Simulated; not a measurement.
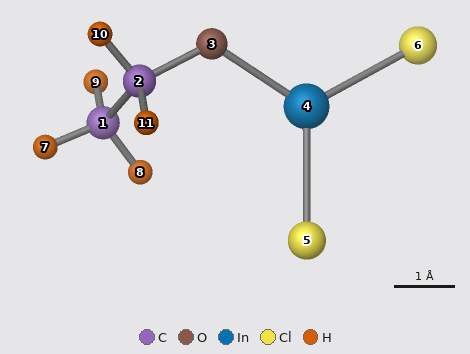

Fig. 1: The input geometry (ball-and-stick view, seen on its broad side; atoms are numbered from 1 in the order of the input). Sticks mark near contacts. Bond lengths as drawn: Cl–In 2.29 to 2.31 Å, C–C 1.51 Å, C–H 1.09 to 1.10 Å, C–O 1.41 Å and In–O 1.96 Å.

## Molecular dynamics of C₂H₅Cl₂InO (part 1 of 2)

The run: molecular dynamics of C₂H₅Cl₂InO, SMILES CC[O][In]([Cl])[Cl]. Method and program: RKS revPBE-d4/def2-SVP.

The geometry comes from this level: PBE0-D4/def2-TZVP. Figures and captions count atoms from 1; the log counts them from 0 in places.

## Output
```
Functional definition: revPBE
  name "revPBE"
  cite "Zhang & Yang, Phys. Rev. Lett. 80, 890 (1998) doi:10.1103/PhysRevLett.80.890"
  cite "Perdew, Burke & Ernzerhof, Phys. Rev. Lett. 77, 3865 (1996) doi:10.1103/PhysRevLett.77.3865"
  parameter kappa = 1.245
  parameter beta = 0.06672455060314922
  exchange = pbe_x(kappa = kappa, mu = beta*pi^2/3)
  correlation = pbe_c(beta = beta)
1455 factors; their error is unknown
mean field evaluation 1: about -34397.7956 eV, gradient 6.8e1 eV
mean field evaluation 2: about -34274.4915 eV, gradient 2.0e2 eV
mean field evaluation 4: about -34408.4397 eV, gradient 1.4e1 eV
mean field evaluation 8: about -34408.8619 eV, gradient 1.6e-1 eV
mean field evaluation 16: about -34408.8015 eV, gradient 2.4e-3 eV
mean field -34408.80154495 eV, -1264.5001336537 hartree, gradient 1.4e-5 eV, S^2 0.000000; 0 other end points of the search recorded, 0 dependent functions left out
the calculation of the forces begins
reference -34408.80160429 eV, -1264.5001358343 hartree; 40, 40 occupied and 89, 89 virtual orbitals, 1455 factors
md step     0: t =     0.00 fs  T =   700.0 K  F+E_penalty+E_count = -34409.54089819 eV  E_kin = 0.814338 eV  conserved = -34408.72656020 eV  (30 SCF iters)
these checks for a lower state are left out or cut short: starts, cluster_reference, orbital_swaps, neighbouring_geometries, increment
1455 factors; their error is unknown
mean field -34408.58590813 eV, -1264.4922091467 hartree, gradient 7.1e-6 eV, S^2 0.000000; 0 other end points of the search recorded, 0 dependent functions left out
the calculation of the forces begins
reference -34408.58596725 eV, -1264.4922113191 hartree; 40, 40 occupied and 89, 89 virtual orbitals, 1455 factors
md step     1: t =     2.00 fs  T =   557.8 K  F+E_penalty+E_count = -34409.32880500 eV  E_kin = 0.648939 eV  conserved = -34408.67986636 eV  (32 SCF iters, 7 dispersion substeps)
[... from here on the SCF iterations and repeated set-up lines of each step are left out, up to the last step ...]
md step     2: t =     4.00 fs  T =   426.0 K  F+E_penalty+E_count = -34409.19470039 eV  E_kin = 0.495581 eV  conserved = -34408.69911932 eV  (32 SCF iters, 7 dispersion substeps)
md step     3: t =     6.00 fs  T =   307.6 K  F+E_penalty+E_count = -34409.04270101 eV  E_kin = 0.357804 eV  conserved = -34408.68489681 eV  (32 SCF iters, 7 dispersion substeps)
md step     4: t =     8.00 fs  T =   287.8 K  F+E_penalty+E_count = -34409.01199102 eV  E_kin = 0.334866 eV  conserved = -34408.67712510 eV  (32 SCF iters, 7 dispersion substeps)
md step     5: t =    10.00 fs  T =   428.7 K  F+E_penalty+E_count = -34409.20496196 eV  E_kin = 0.498727 eV  conserved = -34408.70623519 eV  (31 SCF iters, 7 dispersion substeps)
md step     6: t =    12.00 fs  T =   472.3 K  F+E_penalty+E_count = -34409.25057391 eV  E_kin = 0.549411 eV  conserved = -34408.70116333 eV  (31 SCF iters, 7 dispersion substeps)
md step     7: t =    14.00 fs  T =   418.3 K  F+E_penalty+E_count = -34409.18996088 eV  E_kin = 0.486657 eV  conserved = -34408.70330348 eV  (31 SCF iters, 7 dispersion substeps)
md step     8: t =    16.00 fs  T =   320.3 K  F+E_penalty+E_count = -34409.06841519 eV  E_kin = 0.372671 eV  conserved = -34408.69574381 eV  (32 SCF iters, 7 dispersion substeps)
md step     9: t =    18.00 fs  T =   211.4 K  F+E_penalty+E_count = -34408.92791970 eV  E_kin = 0.245988 eV  conserved = -34408.68193163 eV  (32 SCF iters, 7 dispersion substeps)
md step    10: t =    20.00 fs  T =   270.7 K  F+E_penalty+E_count = -34409.00039155 eV  E_kin = 0.314929 eV  conserved = -34408.68546291 eV  (31 SCF iters, 7 dispersion substeps)
md step    11: t =    22.00 fs  T =   421.2 K  F+E_penalty+E_count = -34409.19987089 eV  E_kin = 0.490018 eV  conserved = -34408.70985259 eV  (32 SCF iters, 7 dispersion substeps)
md step    12: t =    24.00 fs  T =   495.8 K  F+E_penalty+E_count = -34409.26792983 eV  E_kin = 0.576756 eV  conserved = -34408.69117359 eV  (32 SCF iters, 7 dispersion substeps)
md step    13: t =    26.00 fs  T =   530.4 K  F+E_penalty+E_count = -34409.32382375 eV  E_kin = 0.617079 eV  conserved = -34408.70674432 eV  (31 SCF iters, 7 dispersion substeps)
md step    14: t =    28.00 fs  T =   450.5 K  F+E_penalty+E_count = -34409.21389006 eV  E_kin = 0.524076 eV  conserved = -34408.68981376 eV  (32 SCF iters, 7 dispersion substeps)
md step    15: t =    30.00 fs  T =   406.7 K  F+E_penalty+E_count = -34409.15788923 eV  E_kin = 0.473146 eV  conserved = -34408.68474367 eV  (32 SCF iters, 7 dispersion substeps)
md step    16: t =    32.00 fs  T =   444.3 K  F+E_penalty+E_count = -34409.21269072 eV  E_kin = 0.516856 eV  conserved = -34408.69583511 eV  (31 SCF iters, 7 dispersion substeps)
md step    17: t =    34.00 fs  T =   499.6 K  F+E_penalty+E_count = -34409.26649571 eV  E_kin = 0.581211 eV  conserved = -34408.68528511 eV  (31 SCF iters, 7 dispersion substeps)
md step    18: t =    36.00 fs  T =   614.9 K  F+E_penalty+E_count = -34409.42853103 eV  E_kin = 0.715364 eV  conserved = -34408.71316698 eV  (32 SCF iters, 7 dispersion substeps)
md step    19: t =    38.00 fs  T =   622.0 K  F+E_penalty+E_count = -34409.42379724 eV  E_kin = 0.723580 eV  conserved = -34408.70021758 eV  (32 SCF iters, 7 dispersion substeps)
md step    20: t =    40.00 fs  T =   564.1 K  F+E_penalty+E_count = -34409.34752516 eV  E_kin = 0.656235 eV  conserved = -34408.69128995 eV  (33 SCF iters, 7 dispersion substeps)
md step    21: t =    42.00 fs  T =   523.0 K  F+E_penalty+E_count = -34409.31460689 eV  E_kin = 0.608441 eV  conserved = -34408.70616565 eV  (32 SCF iters, 7 dispersion substeps)
md step    22: t =    44.00 fs  T =   432.3 K  F+E_penalty+E_count = -34409.19048509 eV  E_kin = 0.502895 eV  conserved = -34408.68758998 eV  (32 SCF iters, 7 dispersion substeps)
md step    23: t =    46.00 fs  T =   465.6 K  F+E_penalty+E_count = -34409.23720188 eV  E_kin = 0.541660 eV  conserved = -34408.69554145 eV  (33 SCF iters, 7 dispersion substeps)
md step    24: t =    48.00 fs  T =   524.2 K  F+E_penalty+E_count = -34409.31527855 eV  E_kin = 0.609852 eV  conserved = -34408.70542624 eV  (32 SCF iters, 7 dispersion substeps)
md step    25: t =    50.00 fs  T =   475.3 K  F+E_penalty+E_count = -34409.23950066 eV  E_kin = 0.552973 eV  conserved = -34408.68652778 eV  (33 SCF iters, 7 dispersion substeps)
md step    26: t =    52.00 fs  T =   467.7 K  F+E_penalty+E_count = -34409.24950317 eV  E_kin = 0.544085 eV  conserved = -34408.70541852 eV  (32 SCF iters, 7 dispersion substeps)
md step    27: t =    54.00 fs  T =   360.9 K  F+E_penalty+E_count = -34409.11872995 eV  E_kin = 0.419841 eV  conserved = -34408.69888908 eV  (32 SCF iters, 7 dispersion substeps)
md step    28: t =    56.00 fs  T =   240.8 K  F+E_penalty+E_count = -34408.94790930 eV  E_kin = 0.280158 eV  conserved = -34408.66775117 eV  (31 SCF iters, 7 dispersion substeps)
md step    29: t =    58.00 fs  T =   296.0 K  F+E_penalty+E_count = -34409.05056354 eV  E_kin = 0.344312 eV  conserved = -34408.70625134 eV  (33 SCF iters, 7 dispersion substeps)
these checks for a lower state are left out or cut short: starts, cluster_reference, orbital_swaps, neighbouring_geometries, increment
1455 factors; their error is unknown
mean field -34408.31085795 eV, -1264.4821012388 hartree, gradient 8.2e-6 eV, S^2 0.000000; 0 other end points of the search recorded, 0 dependent functions left out
the calculation of the forces begins
reference -34408.31091670 eV, -1264.4821033978 hartree; 40, 40 occupied and 89, 89 virtual orbitals, 1455 factors
1455 factors; their error is unknown
mean field evaluation 256: about -34397.2109 eV, gradient 6.7e1 eV
mean field -34408.31085795 eV, -1264.4821012387 hartree, gradient 1.4e-5 eV, S^2 0.000000; 1 other end points of the search recorded, 0 dependent functions left out
the calculation of the forces begins
reference -34408.31091670 eV, -1264.4821033978 hartree; 40, 40 occupied and 89, 89 virtual orbitals, 1455 factors
md step    30: t =    60.00 fs  T =   295.6 K  F+E_penalty+E_count = -34409.02926834 eV  E_kin = 0.343921 eV  conserved = -34408.68534773 eV  (33 SCF iters, 7 dispersion substeps)
```

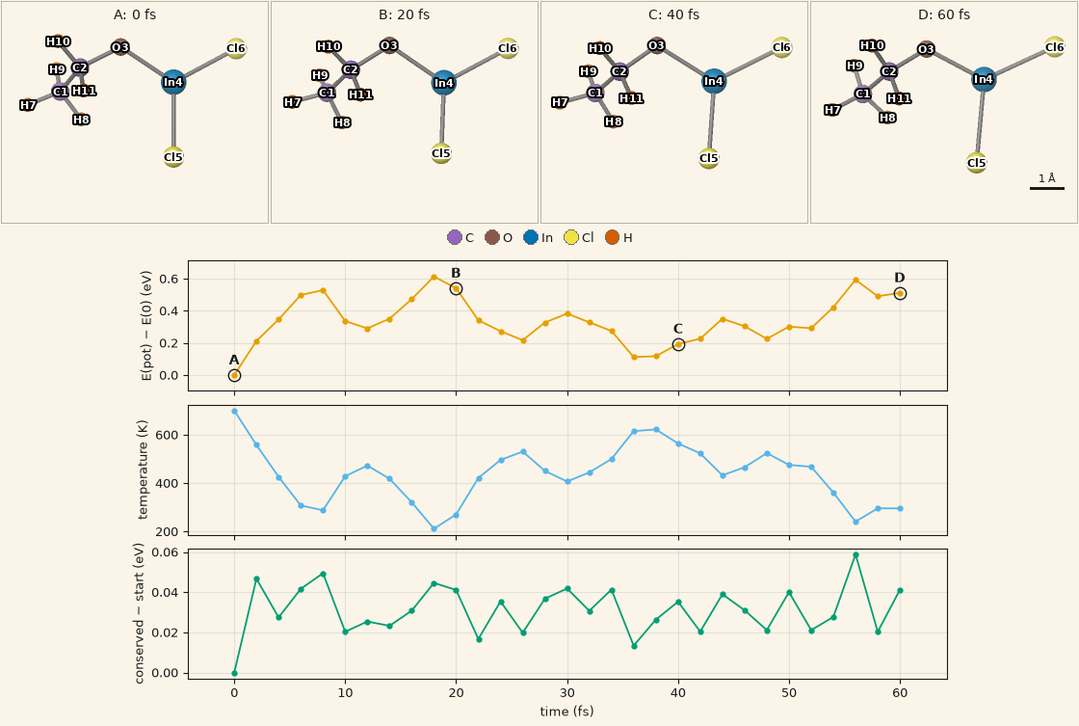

Fig. 2: Frames of the molecular dynamics (ball-and-stick, seen on its broad side) above the curves, on which the letters mark them. The trajectory kept here has 31 frames over 60 fs. The temperature starts at 700 K, ranges from 211 to 700 K and averages 452 K over the second half. The potential energy ends 0.512 eV above its first value. The conserved quantity stays within 0.059 eV. After an unweighted best fit of the last frame on the first, the root-mean-square displacement is 0.24 Å, and Cl6 has moved furthest (0.42 Å).

```
Total energy: -34409.02932709 eV, -1264.5085044928 hartree
Atom 0 at     0.252576    -1.558259     0.441946 Å, force     1.572245     0.607572     0.053356 eV/Å
Atom 1 at     1.086424    -0.273517     0.196586 Å, force    -0.544556    -0.025864    -2.198899 eV/Å
Atom 2 at     0.333024     0.872123     0.595658 Å, force     0.249084     0.251779     0.353217 eV/Å
Atom 3 at    -0.950698     1.779618    -0.636621 Å, force    -0.491092    -0.018359    -1.755356 eV/Å
Atom 4 at    -1.004962     0.500168    -2.919799 Å, force    -0.021206     0.844943     1.470180 eV/Å
Atom 5 at    -2.025731     3.930855    -0.358094 Å, force     0.316302    -0.752319    -0.058010 eV/Å
Atom 6 at     0.952247    -2.436186     0.142505 Å, force    -1.413075     0.733971     0.444281 eV/Å
Atom 7 at    -0.656578    -1.404613    -0.203284 Å, force     0.342019    -0.747478     0.348908 eV/Å
Atom 8 at     0.015576    -1.518589     1.548224 Å, force    -0.129529    -0.569957    -0.786665 eV/Å
Atom 9 at     2.002912    -0.185435     0.780930 Å, force     0.641091    -0.318535     0.456351 eV/Å
Atom 10 at     1.418236    -0.232637    -0.944413 Å, force    -0.521283    -0.005755     1.672637 eV/Å
Dipole moment:     0.190210    -0.165366     0.366183 e Å
```

## Trajectory as extended XYZ (Å, eV, eV/Å), 31 frames, from step=0 to step=30
```
11
Properties=species:S:1:pos:R:3:forces:R:3 step=0 time_fs=0.0 energy=-34409.54090 temperature=700.0
C     0.0248   -1.3633    0.5498    0.1056   0.0341  -0.0278
C     1.0053   -0.2251    0.3789   -0.1973   0.0037  -0.0349
O     0.4054    1.0422    0.5655    0.5273   0.1258   0.8722
In   -0.8741    1.7499   -0.7402   -0.2212   0.0826  -0.2087
Cl   -1.1253    0.6997   -2.7828   -0.0986  -0.3908  -0.7649
Cl   -2.0496    3.6623   -0.2721   -0.4631   0.7514   0.1862
H     0.5328   -2.3285    0.4753    0.2345  -0.5145  -0.0285
H    -0.7438   -1.3390   -0.2309   -0.3706   0.0204  -0.3783
H    -0.4648   -1.3046    1.5242   -0.2626   0.0213   0.4974
H     1.7959   -0.2972    1.1347    0.4443  -0.0485   0.3922
H     1.4935   -0.2964   -0.6024    0.3015  -0.0854  -0.5048
11
Properties=species:S:1:pos:R:3:forces:R:3 step=1 time_fs=2.0 energy=-34409.32880 temperature=557.8
C     0.0257   -1.3913    0.5513   -0.1520   1.7081  -0.3395
C     1.0024   -0.2225    0.3627   -0.1089  -0.0436   2.9206
O     0.3981    1.0485    0.5639    0.7327  -0.2845   0.7885
In   -0.8777    1.7483   -0.7425   -0.2493   0.2911   0.0394
Cl   -1.1184    0.7057   -2.7632   -0.1408  -0.5762  -1.1202
Cl   -2.0442    3.6644   -0.2768   -0.4863   0.7882   0.1930
H     0.5970   -2.2982    0.4151    0.1854  -1.0653   0.3374
H    -0.7149   -1.3373   -0.2879   -0.0525  -0.1202   0.3955
H    -0.4490   -1.2240    1.5411   -0.1389  -0.6533  -0.1277
H     1.8507   -0.2773    1.1445   -0.7961  -0.0421  -0.7118
H     1.4500   -0.3274   -0.5757    1.2067  -0.0024  -2.3753
11
Properties=species:S:1:pos:R:3:forces:R:3 step=2 time_fs=4.0 energy=-34409.19470 temperature=426.0
C     0.0260   -1.4138    0.5518    0.4819   1.7547  -0.6548
C     0.9992   -0.2200    0.3559    0.9020  -0.2849   1.1467
O     0.3927    1.0541    0.5642    0.8756  -0.6323   0.7335
In   -0.8814    1.7468   -0.7448   -0.2519   0.4787   0.3236
Cl   -1.1118    0.7110   -2.7448   -0.1808  -0.7583  -1.4709
Cl   -2.0394    3.6673   -0.2813   -0.4972   0.8088   0.1983
H     0.6682   -2.3087    0.3679   -0.6203  -0.2112   0.7609
H    -0.6881   -1.3402   -0.3298    0.0703  -0.2478   0.8889
H    -0.4386   -1.1684    1.5531   -0.0191  -1.1762  -0.6136
H     1.8750   -0.2590    1.1270   -1.0564  -0.0956  -0.8944
H     1.4527   -0.3584   -0.6400    0.2959   0.3641  -0.4183
11
Properties=species:S:1:pos:R:3:forces:R:3 step=3 time_fs=6.0 energy=-34409.04270 temperature=307.6
C     0.0279   -1.4306    0.5502    1.4858   1.5101  -0.8834
C     0.9989   -0.2185    0.3528    0.7972  -0.4731  -1.2855
O     0.3894    1.0582    0.5663    0.9023  -0.8350   0.6780
In   -0.8852    1.7455   -0.7469   -0.2038   0.6394   0.6588
Cl   -1.1053    0.7155   -2.7281   -0.2189  -0.9367  -1.8102
Cl   -2.0351    3.6711   -0.2856   -0.4991   0.8155   0.2013
H     0.7157   -2.3273    0.3498   -1.1668   0.4070   0.9791
H    -0.6585   -1.3526   -0.3377   -0.2069  -0.2938   0.7085
H    -0.4288   -1.1579    1.5417   -0.1283  -1.2953  -0.4194
H     1.8589   -0.2444    1.0753   -0.2697  -0.1705  -0.1718
H     1.4667   -0.3756   -0.7203   -0.4918   0.6323   1.3446
11
Properties=species:S:1:pos:R:3:forces:R:3 step=4 time_fs=8.0 energy=-34409.01199 temperature=287.8
C     0.0346   -1.4427    0.5457    2.1214   1.5588  -0.7955
C     1.0011   -0.2185    0.3456   -0.5578  -0.4501  -2.6428
O     0.3882    1.0603    0.5701    0.8219  -0.8878   0.5908
In   -0.8890    1.7444   -0.7489   -0.1062   0.7819   1.0474
Cl   -1.0991    0.7190   -2.7133   -0.2524  -1.1101  -2.1337
Cl   -2.0314    3.6758   -0.2896   -0.4962   0.8115   0.2006
H     0.7186   -2.3303    0.3693   -0.9407   0.1878   0.8317
H    -0.6368   -1.3763   -0.3184   -0.7139  -0.2566  -0.0015
H    -0.4240   -1.1969    1.5141   -0.3826  -1.0187   0.2754
H     1.8325   -0.2363    1.0170    1.1334  -0.2371   1.0225
H     1.4619   -0.3685   -0.7491   -0.6267   0.6204   1.6051
11
Properties=species:S:1:pos:R:3:forces:R:3 step=5 time_fs=10.0 energy=-34409.20496 temperature=428.7
C     0.0481   -1.4497    0.5387    1.4334   2.1337  -0.4696
C     1.0016   -0.2200    0.3299   -0.7042  -0.2922  -1.1205
O     0.3890    1.0602    0.5752    0.6754  -0.8553   0.4752
In   -0.8929    1.7435   -0.7505    0.0112   0.9115   1.4561
Cl   -1.0931    0.7212   -2.7008   -0.2774  -1.2694  -2.4286
Cl   -2.0281    3.6814   -0.2935   -0.4895   0.7986   0.1958
H     0.6854   -2.3262    0.4205   -0.0242  -0.7609   0.3899
H    -0.6425   -1.4097   -0.2992   -0.8045  -0.2268  -0.3606
H    -0.4339   -1.2749    1.4971   -0.4196  -0.5837   0.6036
H     1.8495   -0.2373    0.9979    0.8085  -0.2424   0.8006
H     1.4331   -0.3377   -0.7165   -0.2090   0.3869   0.4580
11
Properties=species:S:1:pos:R:3:forces:R:3 step=6 time_fs=12.0 energy=-34409.25057 temperature=472.3
C     0.0662   -1.4498    0.5302   -0.2063   1.9005  -0.0692
C     0.9998   -0.2224    0.3106   -0.2608  -0.0281   2.6320
O     0.3915    1.0581    0.5815    0.5061  -0.8002   0.3695
In   -0.8968    1.7430   -0.7516    0.1241   1.0136   1.8307
Cl   -1.0874    0.7221   -2.6909   -0.2918  -1.3962  -2.6647
Cl   -2.0255    3.6879   -0.2971   -0.4747   0.7732   0.1881
H     0.6513   -2.3511    0.4867    0.5007  -1.0446  -0.0443
H    -0.6789   -1.4519   -0.2938   -0.0971  -0.1885   0.0847
H    -0.4598   -1.3753    1.5033    0.0446  -0.0658  -0.0129
H     1.8974   -0.2475    1.0094   -0.5962  -0.1967  -0.3220
H     1.3963   -0.2921   -0.6663    0.7513   0.0327  -1.9919
11
Properties=species:S:1:pos:R:3:forces:R:3 step=7 time_fs=14.0 energy=-34409.18996 temperature=418.3
C     0.0836   -1.4438    0.5214   -1.0775  -0.3402   0.3494
C     0.9972   -0.2248    0.2997    0.5124   0.1230   2.7416
O     0.3951    1.0541    0.5887    0.3109  -0.7054   0.3295
In   -0.9006    1.7428   -0.7521    0.2302   1.0611   2.1303
Cl   -1.0821    0.7215   -2.6840   -0.2948  -1.4727  -2.8081
Cl   -2.0233    3.6952   -0.3005   -0.4489   0.7327   0.1795
H     0.6364   -2.4161    0.5512    0.0790   0.3220  -0.4333
H    -0.7191   -1.5013   -0.2851    0.6545  -0.0308   0.4573
H    -0.4840   -1.4782    1.5089    0.5424   0.5838  -0.6076
H     1.9225   -0.2653    1.0086   -1.1039  -0.1242  -0.7776
H     1.3883   -0.2452   -0.6923    0.5955  -0.1493  -1.5609
11
Properties=species:S:1:pos:R:3:forces:R:3 step=8 time_fs=16.0 energy=-34409.06842 temperature=320.3
C     0.0976   -1.4389    0.5138   -1.3157  -2.1912   0.6152
C     0.9962   -0.2269    0.2977    1.0118   0.3462  -0.0881
O     0.3996    1.0483    0.5967    0.1065  -0.5587   0.3097
In   -0.9043    1.7429   -0.7518    0.3398   1.0485   2.3440
Cl   -1.0771    0.7192   -2.6801   -0.2883  -1.4955  -2.8491
Cl   -2.0217    3.7033   -0.3038   -0.4156   0.6804   0.1699
H     0.6245   -2.4687    0.5991   -0.0690   1.3157  -0.7784
H    -0.7343   -1.5518   -0.2590    0.8381   0.1668   0.2615
H    -0.4874   -1.5588    1.4913    0.6354   1.1193  -0.4764
H     1.9053   -0.2878    0.9780   -0.5318  -0.0515  -0.4023
H     1.4030   -0.2040   -0.7782   -0.3111  -0.3801   0.8941
11
Properties=species:S:1:pos:R:3:forces:R:3 step=9 time_fs=18.0 energy=-34408.92792 temperature=211.4
C     0.1073   -1.4411    0.5081   -0.8242  -2.3394   0.5348
C     0.9984   -0.2279    0.2953   -0.0578   0.4370  -2.0383
O     0.4042    1.0412    0.6054   -0.0776  -0.3652   0.2539
In   -0.9080    1.7434   -0.7508    0.4523   0.9947   2.4731
Cl   -1.0724    0.7154   -2.6794   -0.2748  -1.4724  -2.7961
Cl   -2.0204    3.7121   -0.3068   -0.3799   0.6205   0.1578
H     0.6099   -2.4709    0.6172    0.2904   1.1269  -0.8965
H    -0.7173   -1.5960   -0.2228    0.3209   0.2589  -0.4531
H    -0.4665   -1.5965    1.4554    0.2456   1.3240   0.3584
H     1.8678   -0.3123    0.9320    0.9037  -0.0371   0.6106
H     1.4059   -0.1774   -0.8298   -0.5987  -0.5480   1.7955
11
Properties=species:S:1:pos:R:3:forces:R:3 step=10 time_fs=20.0 energy=-34409.00039 temperature=270.7
C     0.1144   -1.4508    0.5042   -0.2952  -0.8727   0.2088
C     1.0005   -0.2275    0.2865   -0.6078   0.1623  -1.7832
O     0.4087    1.0332    0.6148   -0.2381  -0.1631   0.1533
In   -0.9115    1.7443   -0.7490    0.5432   0.9222   2.5117
Cl   -1.0679    0.7099   -2.6816   -0.2533  -1.4092  -2.6614
Cl   -2.0196    3.7216   -0.3097   -0.3448   0.5571   0.1423
H     0.6065   -2.4300    0.6009    0.9992  -0.1441  -0.7085
H    -0.6880   -1.6302   -0.2039   -0.3989   0.2528  -1.1010
H    -0.4362   -1.5835    1.4332   -0.2569   1.1885   1.1805
H     1.8648   -0.3382    0.9094    1.2231   0.0273   0.8451
H     1.3858   -0.1718   -0.8126   -0.3706  -0.5211   1.2124
```

Time and hardware: the run behind this (11 atoms in its input) took 44 s on 4 threads of Arm Neoverse V2. The command was `dft run in.yaml --threads 4 --pin off --events-out ev --progress --plain --max-ram 11315MiB`. The host was shared, and the program was a development build.
